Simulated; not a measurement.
# BaEuS2 (P4/mmm): which electronic and magnetic state is lowest

Which start takes BaEuS2 (P4/mmm) lowest in energy?

Computed with an electronic-structure code (DFT PBEsol+U (U_eff = 6 eV on Eu 4f), scalar-relativistic, plane waves, PAW, unless a step's input says otherwise).

1 further run of the same task is left out (set aside as unsound or not needed).

## (1) The structure to begin with

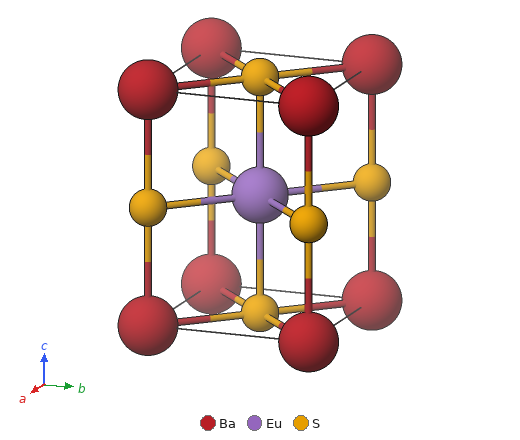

Start, viewed slightly off an axis; barium red, europium purple, sulfur amber. Atoms on the faces are drawn again on the opposite ones.

As a file:

```cif
data_structure
_symmetry_space_group_name_H-M 'P4/mmm'
_symmetry_Int_Tables_number 123
_cell_length_a 4.4220
_cell_length_b 4.4220
_cell_length_c 6.2552
_cell_angle_alpha 90.000
_cell_angle_beta 90.000
_cell_angle_gamma 90.000
_cell_volume 122.31
loop_
_atom_site_label
_atom_site_type_symbol
_atom_site_symmetry_multiplicity
_atom_site_Wyckoff_symbol
_atom_site_fract_x
_atom_site_fract_y
_atom_site_fract_z
_atom_site_occupancy
Ba1 Ba 1 a 0.00000 0.00000 0.00000 1
Eu1 Eu 1 d 0.50000 0.50000 0.50000 1
S1 S 1 b 0.00000 0.00000 0.50000 1
S2 S 1 c 0.50000 0.50000 0.00000 1
```

The cell is the database one, not relaxed. At PBEsol+U (U_eff = 6 eV on Eu 4f), an earlier run found -2.63 GPa for this cell of 30.579 Å³/atom (6×6×4 mesh), gap on the mesh 1.52 eV, moments in the atoms' spheres Eu 6.90 μB.

## (2) No spin polarisation

File input.yaml:

```yaml
crystal:
  lattice:
    - [4.4219981068, 0.0, 0.0]
    - [0.0, 4.4219981068, 0.0]
    - [0.0, 0.0, 6.2552101511]
  atoms:
    - { symbol: Ba, position: [0.0, 0.0, 0.0] }
    - { symbol: Eu, position: [0.5, 0.5, 0.5] }
    - { symbol: S, position: [0.0, 0.0, 0.5] }
    - { symbol: S, position: [0.5, 0.5, 0.0] }
basis:
  ecutwfc: 420
  ecutrho_ratio: 4
kpoints:
  mp_grid: { grid: [6, 6, 4] }
hamiltonian:
  xc: pbesol
  hubbard: { sites: [{ species: Eu, l: f, u_eff: 6.0 }] }
scf:
  occupations: { method: gaussian, width: 0.05 }
output:
  forces: true
  stress: true
  eigenvalues: true
  populations: true
  hubbard: { sites: [{ species: Eu, l: f }] }
```

The run is started by

```
dft run input.yaml --threads 4 --pin off --max-ram 9216MiB --backend cpu --events-out ev --progress --plain --runs-dir out
```

What it wrote, cut to the lines that bear on the results:

```text
Warning: RAYON_NUM_THREADS=4 ignored (pool sized by the plan → 4); use --threads N
Ba: projections on atomic orbitals take those of the free atom [Kr 4d10] 5s2 5p6 6s2, of charge +0.00 (hamiltonian.pseudopotentials.projection_atoms); the dataset's partial waves leave at most 9.7e-6 of an orbital's norm unspanned inside its sphere
Eu: projections on atomic orbitals take those of the free atom [Kr 4d10] 4f7 5s2 5p6 5d0 6s2, of charge +0.00 (hamiltonian.pseudopotentials.projection_atoms); the dataset's partial waves leave at most 1.0e-3 of an orbital's norm unspanned inside its sphere
S: projections on atomic orbitals take those of the free atom [Ne] 3s2 3p4, of charge +0.00 (hamiltonian.pseudopotentials.projection_atoms); the dataset's partial waves leave at most 1.6e-7 of an orbital's norm unspanned inside its sphere
band count auto-derived: 27, from the close of a first SCF at 24 (N_el = 39.0; filled up to band 20; 24 by the electrons, moments and atoms)
[...]
Pseudopotentials: kind: paw
Pseudopotential: Ba, paw, valence charge 10, recommended cutoff 420 eV (normal), Ba.paw
Pseudopotential: Eu, paw, valence charge 17, recommended cutoff 420 eV (normal), Eu.paw
Pseudopotential: S, paw, valence charge 6, recommended cutoff 420 eV (normal), S.paw
Functional definition: PBEsol
[...]
Crystal: 4 atoms, lattice volume = 122.315 Å³
[...]
SCF iter   3: F=-16293.712298 eV  HF=-16293.712298 eV  |F-HF|=1.10e-9  |Δ(HF+E_count)|=   3.87e-9  Δρ=7.75e-7  dr2=1.83e-9  ethr=2.45e-11  ⟨swp⟩=2.5  Hψ=2485  notcnv=0
[...]
SCF converged after 28 iterations (25 of them on 24 bands)
Free energy (F): -16293.712298 eV
[...]
E sigma→0 (E₀):  -16293.698642 eV
Entropy (-TS):   -0.027312 eV (-6.828 meV/atom)
Fermi energy:    8.457034 eV
[...]
--- Forces (eV/Å), atoms counted from 1 ---
  atom   1  Ba     0.00000000    -0.00000000     0.00000000
  atom   2  Eu     0.00000000    -0.00000000     0.00000000
  atom   3  S     -0.00000000    -0.00000000     0.00000000
  atom   4  S      0.00000000    -0.00000000     0.00000000
[...]
--- Stress (GPa, compression-positive) ---
       -4.357979       0.000000       0.000000
        0.000000      -4.357979       0.000000
        0.000000       0.000000      -4.050785
  P = ⅓ Tr σ = -4.2556 GPa (-42.556 kbar)
--- Band table (eV; the first three rows and the last of 30) ---
[...]
Occupation matrices written to <dir>
--- Löwdin populations: 4 sites ---
  site symbol       q [e]
     0     Ba      8.3129
     1     Eu     16.7435
     2      S      6.6338
     3      S      6.9525
  spilling = 0.009162 (of n_electrons = 39.000000)
--- Occupation matrices: 1 shell (run DFT+U table (all-electron-ortho-atomic); ε = 7.32e-4) ---
  Eu1 f_4F: site group D4h (4/mmm)
  Eu1 f_4F -      Tr n = 3.4376  λ = 0.000 0.001 0.001 0.720 0.720 0.997 0.998  [z(x2-y2) 1.00 (A2u 1.00) B2u(1.00) | 2× xz2 0.40 (T2u 0.96) Eu(1.00) | 2× x(x2-3y2) 0.40 (T1u 0.96) Eu(1.00) | z3 1.00 (T1u 1.00) A2u(1.00) | xyz 1.00 (T2u 1.00) B1u(1.00)]
  Tr n, λ and their labels are of the run-group-symmetrised matrices; stabiliser: 32 of 32 elements of G0×{1,Θ} (closed), max defect 2.6e-15 at τ = 1.6e-4
```

It took 6 s on 4 threads of Arm Neoverse V2, shared host; peak memory 0.57 GiB.

Result: volume 30.579 Å³/atom, pressure -4.26 GPa, no gap.

## (3) Seeding on a coarse mesh: small parallel starting moments

Changes to input.yaml since step 2:

```diff
@@ -7,3 +7,3 @@
     - { symbol: Ba, position: [0.0, 0.0, 0.0] }
-    - { symbol: Eu, position: [0.5, 0.5, 0.5] }
+    - { symbol: Eu, position: [0.5, 0.5, 0.5], spin: 0.5 }
     - { symbol: S, position: [0.0, 0.0, 0.5] }
@@ -14,3 +14,3 @@
 kpoints:
-  mp_grid: { grid: [6, 6, 4] }
+  mp_grid: { grid: [3, 3, 3] }
 hamiltonian:
@@ -26 +26,3 @@
   hubbard: { sites: [{ species: Eu, l: f }] }
+magnetization:
+  spin_polarized: true
```

The run is started by

```
dft run input.yaml --threads 4 --pin off --max-ram 9216MiB --backend cpu --events-out ev --progress --plain --runs-dir out
```

What it wrote:

```text
Warning: RAYON_NUM_THREADS=4 ignored (pool sized by the plan → 4); use --threads N
Ba: projections on atomic orbitals take those of the free atom [Kr 4d10] 5s2 5p6 6s2, of charge +0.00 (hamiltonian.pseudopotentials.projection_atoms); the dataset's partial waves leave at most 9.7e-6 of an orbital's norm unspanned inside its sphere
Eu: projections on atomic orbitals take those of the free atom [Kr 4d10] 4f7 5s2 5p6 5d0 6s2, of charge +0.00 (hamiltonian.pseudopotentials.projection_atoms); the dataset's partial waves leave at most 1.0e-3 of an orbital's norm unspanned inside its sphere
S: projections on atomic orbitals take those of the free atom [Ne] 3s2 3p4, of charge +0.00 (hamiltonian.pseudopotentials.projection_atoms); the dataset's partial waves leave at most 1.6e-7 of an orbital's norm unspanned inside its sphere
band count auto-derived: 27 (N_el = 39.0; filled up to band 20; 24 by the electrons, moments and atoms)
Engine: dft, aarch64-unknown-linux-gnu
[... 5 set-up lines as earlier in the session ...]
  exchange = pbesol_x
  correlation = pbesol_c
Crystal: 4 atoms, lattice volume = 122.315 Å³
Basis set: ecut = 420 eV, 2429 PW (Γ), exchange–correlation on 60×60×90 points (8 copies of the dense FFT grid, shifted against one another)
Bands: 32, of which v1, the nominal top of the filled ones, is band 20 counted from 1 (19 counted from 0)
Symmetry: 16 space group operations
Space group: P4/mmm (ITA 123), of the structure as read, at distance tolerance 5.0e-5 Å
Magnetic group: BNS 123.339 (UNI 999), of the structure as read, at distance tolerance 5.0e-5 Å
k-points: 6 of 27
Non-local potential: Ba, projectors of the file, l = 0: 3, l = 1: 2, l = 2: 2, l = 3: 2
Non-local potential: Eu, projectors of the file, l = 0: 3, l = 1: 2, l = 2: 2, l = 3: 3
Non-local potential: S, projectors of the file, l = 0: 2, l = 1: 2, l = 2: 2
PAW form: soft (Blöchl's): semilocal exchange-correlation on the pseudo side does not see the compensation charge
PAW frozen core: Ba, regenerated for the run's functional, and the local potential with it (the file was generated under x = pbe(κ = 0.804, μ = 0.2195149727645171), c = pbe(β = 0.06672455060314922))
PAW frozen core: Eu, regenerated for the run's functional, and the local potential with it (the file was generated under x = pbe(κ = 0.804, μ = 0.2195149727645171), c = pbe(β = 0.06672455060314922))
PAW frozen core: S, regenerated for the run's functional, and the local potential with it (the file was generated under x = pbe(κ = 0.804, μ = 0.2195149727645171), c = pbe(β = 0.06672455060314922))
PAW one-centre angular grid: Ba, 194 points (default); XC on 64 Gauss nodes
PAW one-centre angular grid: Eu, 590 points (default); XC on 64 Gauss nodes
PAW one-centre angular grid: S, 110 points (default); XC on 64 Gauss nodes
Initial density: superposition of atomic densities (chi_scale 0.1, normalization cell, long waves kept (reshape's long-wave potential 0.03 eV rms))
Initial wavefunctions: pseudopotential atomic-orbital guess
Functional: x = pbesol(κ = 0.804, μ = 0.12345679012345678), c = pbesol(β = 0.046)
SCF iter   1: F=—  HF=-16304.475938 eV  |F-HF|=—  |Δ(HF+E_count)|=         —  Δρ=2.08e-2 (↑2.08e-2 ↓1.92e-2)  dr2=7.15e0  dr2_m=6.33e-2  M=6.183 μB ∫|m|=6.246 μB  β_m=0.30  ethr=3.10e-3  ⟨swp⟩=12.6  Hψ=2980  notcnv=0  defer=5
preconditioner: auto → Resta (q_TF=auto, 2.255 Å⁻¹)  ε∞=3.8  [insulator: Δε(μ)=0.131 eV  Ē_g=10.758 eV  σ=0.050 eV  W_gap=0.89  n_scr=28 (ndim 8)  ℏωp=18.1 eV  f_vac=0.000  D(μ)=1.35/eV (n_scr^D=2)  ε∞_Penn≈3.8]
spin=Collinear: Resta preconditioning applied to the charge; magnetization (m = ρ↑ − ρ↓) channel mixes plain (no charge-response kernel on spin).
SCF iter   2: F=—  HF=-16303.433229 eV  |F-HF|=—  |Δ(HF+E_count)|=    1.04e0  Δρ=1.36e-2 (↑1.18e-2 ↓1.36e-2)  dr2=2.99e0  dr2_m=3.98e-2  M=6.359 μB ∫|m|=6.407 μB  β_m=0.53  ethr=3.10e-3  ⟨swp⟩=6.3  Hψ=1152  notcnv=0  defer=1
preconditioner: auto → Kerker (q_TF=auto, 2.255 Å⁻¹)  [metal: Δε(μ)=0.052 eV  Ē_g=10.677 eV  σ=0.050 eV  W_gap=0.46  n_scr=28 (ndim 8)  ℏωp=18.1 eV  f_vac=0.000  D(μ)=1.91/eV (n_scr^D=6)]
spin=Collinear: Kerker preconditioning applied to the charge; magnetization (m = ρ↑ − ρ↓) channel mixes plain (no charge-response kernel on spin).
SCF iter   3: F=—  HF=-16302.634759 eV  |F-HF|=—  |Δ(HF+E_count)|=   7.98e-1  Δρ=4.21e-3 (↑4.21e-3 ↓3.69e-3)  dr2=1.53e-1  dr2_m=2.78e-3  M=6.474 μB ∫|m|=6.566 μB  β_m=0.51  ethr=3.10e-3  ⟨swp⟩=5.5  Hψ=1165  notcnv=0  defer=1
SCF iter   4: F=—  HF=-16302.930321 eV  |F-HF|=—  |Δ(HF+E_count)|=   2.96e-1  Δρ=8.35e-3 (↑8.35e-3 ↓1.72e-3)  dr2=1.10e-1  dr2_m=1.91e-2  M=6.481 μB ∫|m|=6.627 μB  β_m=0.75  ethr=3.91e-4  ⟨swp⟩=5.2  Hψ=1042  notcnv=0  defer=1
SCF iter   5: F=—  HF=-16303.205662 eV  |F-HF|=—  |Δ(HF+E_count)|=   2.75e-1  Δρ=6.03e-3 (↑6.03e-3 ↓1.26e-3)  dr2=5.46e-2  dr2_m=8.77e-3  M=6.481 μB ∫|m|=6.628 μB  β_m=0.88  ethr=2.82e-4  ⟨swp⟩=5.2  Hψ=1091  notcnv=0  defer=1
SCF iter   6: F=—  HF=-16303.405646 eV  |F-HF|=—  |Δ(HF+E_count)|=   2.00e-1  Δρ=2.49e-3 (↑2.49e-3 ↓5.99e-4)  dr2=1.04e-2  dr2_m=1.60e-3  M=6.481 μB ∫|m|=6.650 μB  β_m=0.92  ethr=1.40e-4  ⟨swp⟩=4.9  Hψ=1100  notcnv=0  defer=2
SCF iter   7: F=—  HF=-16303.505130 eV  |F-HF|=—  |Δ(HF+E_count)|=   9.95e-2  Δρ=2.01e-3 (↑2.01e-3 ↓2.94e-4)  dr2=5.84e-3  dr2_m=1.11e-3  M=6.481 μB ∫|m|=6.666 μB  β_m=0.96  ethr=2.67e-5  ⟨swp⟩=4.2  Hψ=940  notcnv=0
SCF iter   8: F=—  HF=-16303.592298 eV  |F-HF|=—  |Δ(HF+E_count)|=   8.72e-2  Δρ=2.56e-4 (↑2.56e-4 ↓1.47e-4)  dr2=1.43e-4  dr2_m=2.33e-5  M=6.506 μB ∫|m|=6.684 μB  β_m=0.98  ethr=1.50e-5  ⟨swp⟩=5.0  Hψ=1072  notcnv=0
SCF iter   9: F=—  HF=-16303.580514 eV  |F-HF|=—  |Δ(HF+E_count)|=   1.18e-2  Δρ=5.08e-4 (↑5.08e-4 ↓6.91e-5)  dr2=3.67e-4  dr2_m=7.33e-5  M=6.498 μB ∫|m|=6.681 μB  β_m=0.98  ethr=3.66e-7  ⟨swp⟩=2.5  Hψ=667  notcnv=0
SCF iter  10: F=—  HF=-16304.084667 eV  |F-HF|=—  |Δ(HF+E_count)|=         —  Δρ=3.69e-2 (↑3.69e-2 ↓2.49e-3)  dr2=1.60e0  dr2_m=3.86e-1  M=7.000 μB ∫|m|=7.143 μB  β_m=0.98  ethr=3.66e-7  ⟨swp⟩=3.2  Hψ=816  notcnv=0
[... 4 lines left out ...]
SCF iter  14: F=—  HF=-16304.942874 eV  |F-HF|=—  |Δ(HF+E_count)|=   3.31e-3  Δρ=1.30e-3 (↑1.30e-3 ↓4.58e-4)  dr2=8.31e-3  dr2_m=3.52e-4  M=7.000 μB ∫|m|=7.144 μB  β_m=0.95  ethr=3.66e-7  ⟨swp⟩=5.4  Hψ=1237  notcnv=0  defer=10
SCF iter  15: F=—  HF=-16304.940295 eV  |F-HF|=—  |Δ(HF+E_count)|=   2.58e-3  Δρ=1.96e-4 (↑1.89e-4 ↓1.96e-4)  dr2=9.23e-4  dr2_m=7.98e-7  M=7.000 μB ∫|m|=7.143 μB  β_m=0.98  ethr=3.66e-7  ⟨swp⟩=5.2  Hψ=1235  notcnv=0  defer=13
SCF iter  16: F=—  HF=-16304.940107 eV  |F-HF|=—  |Δ(HF+E_count)|=   1.87e-4  Δρ=3.71e-4 (↑3.71e-4 ↓8.19e-5)  dr2=2.78e-4  dr2_m=3.56e-5  M=7.000 μB ∫|m|=7.142 μB  β_m=0.99  ethr=3.66e-7  ⟨swp⟩=3.9  Hψ=914  notcnv=0  defer=6
Initial density: handed on by an earlier stage of this run
iter 1 solved again at ethr=7.64e-7 eV; its pass at ethr=2.56e-6 eV (dr2=2.98e-4 eV) is discarded
SCF iter   1: F=—  HF=-16304.940108 eV  |F-HF|=—  |Δ(HF+E_count)|=         —  Δρ=3.82e-4 (↑3.82e-4 ↓8.19e-5)  dr2=2.87e-4  dr2_m=3.78e-5  M=7.000 μB ∫|m|=7.142 μB  ethr=7.64e-7  ⟨swp⟩=3.0  Hψ=3870  notcnv=0
iteration 1: the SCF starts in the orbital order of the open f shells that the search before it chose, by its bands or by converging an SCF in each of two, with that order's moments; no other order was found more than 0.2 meV higher (one found slightly lower counts as degenerate)
preconditioner: auto → Resta (q_TF=auto, 2.255 Å⁻¹)  ε∞=3.4  [insulator: Δε(μ)=1.518 eV  Ē_g=12.699 eV  σ=0.050 eV  W_gap=1.00  n_scr=28 (ndim 8)  ℏωp=19.9 eV  f_vac=0.000  D(μ)=0.00/eV (n_scr^D=0)  ε∞_Penn≈3.4]
spin=Collinear: Resta preconditioning applied to the charge; magnetization (m = ρ↑ − ρ↓) channel mixes plain (no charge-response kernel on spin).
SCF iter   2: F=—  HF=-16304.940343 eV  |F-HF|=—  |Δ(HF+E_count)|=   2.35e-4  Δρ=5.38e-4 (↑5.38e-4 ↓1.77e-4)  dr2=6.81e-4  dr2_m=5.24e-5  M=7.000 μB ∫|m|=7.143 μB  β_m=0.30  ethr=7.36e-7  ⟨swp⟩=2.6  Hψ=725  notcnv=0
SCF iter   3: F=—  HF=-16304.940099 eV  |F-HF|=—  |Δ(HF+E_count)|=   2.44e-4  Δρ=1.30e-4 (↑1.30e-4 ↓8.19e-5)  dr2=1.03e-4  dr2_m=1.32e-6  M=7.000 μB ∫|m|=7.142 μB  β_m=0.35  ethr=7.36e-7  ⟨swp⟩=2.2  Hψ=714  notcnv=0
SCF iter   4: F=—  HF=-16304.940070 eV  |F-HF|=—  |Δ(HF+E_count)|=   2.95e-5  Δρ=3.19e-5 (↑2.57e-5 ↓3.19e-5)  dr2=1.27e-5  dr2_m=2.00e-7  M=7.000 μB ∫|m|=7.142 μB  β_m=0.52  ethr=2.65e-7  ⟨swp⟩=2.1  Hψ=502  notcnv=0
SCF iter   5: F=—  HF=-16304.940065 eV  |F-HF|=—  |Δ(HF+E_count)|=   4.94e-6  Δρ=1.28e-5 (↑1.28e-5 ↓1.05e-5)  dr2=1.30e-6  dr2_m=3.85e-8  M=7.000 μB ∫|m|=7.142 μB  β_m=0.76  ethr=3.25e-8  ⟨swp⟩=2.0  Hψ=493  notcnv=0
SCF iter   6: F=-16304.940064 eV  HF=-16304.940064 eV  |F-HF|=2.82e-8  |Δ(HF+E_count)|=   4.58e-7  Δρ=2.88e-6 (↑2.77e-6 ↓2.88e-6)  dr2=6.01e-8  dr2_m=5.31e-10  M=7.000 μB ∫|m|=7.142 μB  ethr=2.56e-10  ⟨swp⟩=6.9  Hψ=2059  notcnv=0
SCF 1 converged in 6 iterations: F = -16304.940064 eV  dr2 = 6.01e-8
SCF converged after 22 iterations (16 of them in the search for the orbital order of the open f shells)
Magnetization: 7.0000 μB (23.0000 up, 16.0000 down)
Absolute magnetization: 7.1421 μB (∫|ρ↑−ρ↓|, with the PAW one-centre terms)
Spin contamination: 0.0080 ħ² per cell (⟨S²⟩ above its minimum at these occupations)
Per-site moments (μB) at R_I (Å): [(0.0030211989158607263, 1.2898152496813464), (6.899932638130751, 1.2898152496813464), (-0.04335547689253414, 1.2898152496813464), (-0.02345056182833789, 1.2898152496813464)]
Free energy (F): -16304.940064 eV
Harris-Foulkes:  -16304.940064 eV  (|F-HF|=2.82e-8)
Internal energy: -16304.940064 eV  (E = F + TS)
E sigma→0 (E₀):  -16304.940064 eV
Fermi energy:    7.441398 eV
--- Per-component energies (eV) ---
  E_band       = -103.179625
  E_kinetic    = 730.587138
  E_local      = -2831.156591  (includes V_loc(G=0)·N_el)
  E_nonlocal   = 600.560317
  E_hartree    = 1103.853874
  E_xc         = -534.401343
  E_vxc        = -511.868597  (∫ρ·V_xc dr)
  E_hubbard    = 0.073403  (on-site DFT+U / exact-exchange correction)
  E_vhub       = -20.841453  (the Hubbard potential's part of the band-sum identity)
  E_paw        = -12601.383202  (= ΣΔE_a)
  E_vpaw       = -278.173706  (= ΣTr[D̂ρ^β])
  E_aug_tail   = 0.000001  (compensation charges beyond the density's cutoff)
  E_ewald      = -2773.935825
  E_core_change = 0.862163  (= ΣΔE_core)
  E_smearing   = -0.000000  (= −TS)
  E_closure    = -0.000000  (closes the sum)
  Σ components = -16304.940064   (vs F -16304.940064, Δ=0.00e0)
--- Forces (eV/Å), atoms counted from 1 ---
  atom   1  Ba     0.00000000    -0.00000000     0.00000000
  atom   2  Eu     0.00000000     0.00000000     0.00000000
  atom   3  S     -0.00000000    -0.00000000     0.00000000
  atom   4  S      0.00000000     0.00000000     0.00000000
  max |Σ_I F_I| component: 1.72e-29 eV/Å
--- Stress (GPa, compression-positive) ---
       -2.404008       0.000000       0.000000
        0.000000      -2.404008       0.000000
        0.000000       0.000000      -2.633259
  P = ⅓ Tr σ = -2.4804 GPa (-24.804 kbar)
--- Band table (eV; the first three rows and the last of 12) ---
  k-point 0 ↑: bands = ["-32.6879", "-19.3787", "-11.5547", "-11.5123", "-11.5123", "-4.7771", "-4.5794", "-4.5794", "-4.2776", "-4.0396", "5.2247", "5.2247", "5.2431", "5.5040", "5.6895", "5.6895", "5.7688", "5.8129", "6.3099", "6.3099", "6.6582", "6.6832", "6.6832", "8.1985", "9.1694", "9.9717", "9.9717", "10.0059", "10.7742", "10.8095", "12.1127", "12.1813"]
  k-point 1 ↑: bands = ["-32.6879", "-19.3782", "-11.5620", "-11.5121", "-11.5121", "-5.2801", "-4.5790", "-4.5790", "-4.0144", "-3.5270", "4.8012", "4.9343", "5.1906", "5.1906", "5.7546", "5.7665", "5.7665", "5.8110", "6.0226", "6.1960", "6.1960", "6.5617", "6.5617", "8.5231", "9.4149", "9.8771", "10.8702", "10.8702", "10.9260", "11.4315", "11.8662", "12.6315"]
  k-point 2 ↑: bands = ["-32.6864", "-19.3627", "-11.5909", "-11.5482", "-11.5031", "-5.5058", "-4.7496", "-4.5211", "-4.0164", "-3.0577", "4.4689", "4.8381", "5.1594", "5.2131", "5.2753", "5.6655", "5.7890", "5.7901", "5.8134", "5.9519", "5.9538", "6.0137", "6.2322", "10.1217", "10.1516", "10.6048", "10.6227", "11.6545", "11.6619", "12.1781", "12.4736", "12.7443"]
  k-point 5 ↓: bands = ["-29.5612", "-19.3446", "-9.2815", "-9.2563", "-9.2502", "-5.2009", "-5.1477", "-4.8171", "-3.4088", "-3.3897", "4.5332", "4.9656", "5.2730", "5.3609", "5.4137", "5.9257", "9.8690", "10.4231", "11.7877", "11.8304", "12.5905", "12.7680", "12.8629", "12.9710", "13.6106", "14.0889", "14.5892", "14.9705", "15.4060", "15.8254", "15.8956", "15.9855"]
Occupation matrices written to <dir>
--- Löwdin populations: 4 sites ---
  site symbol       q [e]    m [muB]
     0     Ba      8.3106     0.0020
     1     Eu     16.7045     7.0660
     2      S      6.6880    -0.0533
     3      S      6.9769    -0.0282
  spilling = 0.008208 (of n_electrons = 39.000000)
--- Occupation matrices: 1 shell (run DFT+U table (all-electron-ortho-atomic); ε = 2.37e-4) ---
  Eu1 f_4F: site group D4h (4/mmm)
  Eu1 f_4F up     Tr n = 6.9858  λ = 0.997 0.997 0.997 0.998 0.999 0.999 0.999  [3× z3 0.33 (T1u 1.00) Eu(0.67) | z(x2-y2) 1.00 (A2u 1.00) B2u(1.00) | 3× xyz 0.33 (T2u 1.00) Eu(0.67)]
  Eu1 f_4F dn     Tr n = 0.0103  λ = 0.000 0.001 0.001 0.001 0.002 0.002 0.002  [z(x2-y2) 1.00 (A2u 1.00) B2u(1.00) | 3× xyz 0.33 (T2u 1.00) Eu(0.67) | 3× z3 0.33 (T1u 1.00) Eu(0.67)]
  Tr n, λ and their labels are of the run-group-symmetrised matrices; stabiliser: 16 of 32 elements of G0×{1,Θ} (closed), max defect 2.7e-15 at τ = 5.0e-5
```

Run time: 7.3 s. Hardware: 4 threads of Arm Neoverse V2, shared host; peak memory 0.47 GiB.

Read off: volume 30.579 Å³/atom, pressure -2.48 GPa, gap on the mesh 1.52 eV, moments in the atoms' spheres Eu 6.90 μB.

The typed moments are small, but the first cycle already holds 6.2 μB per cell: the program filled the open shells as in the free atom, so this is no test of a weak start.

(Part 1 of 2 ends here.)
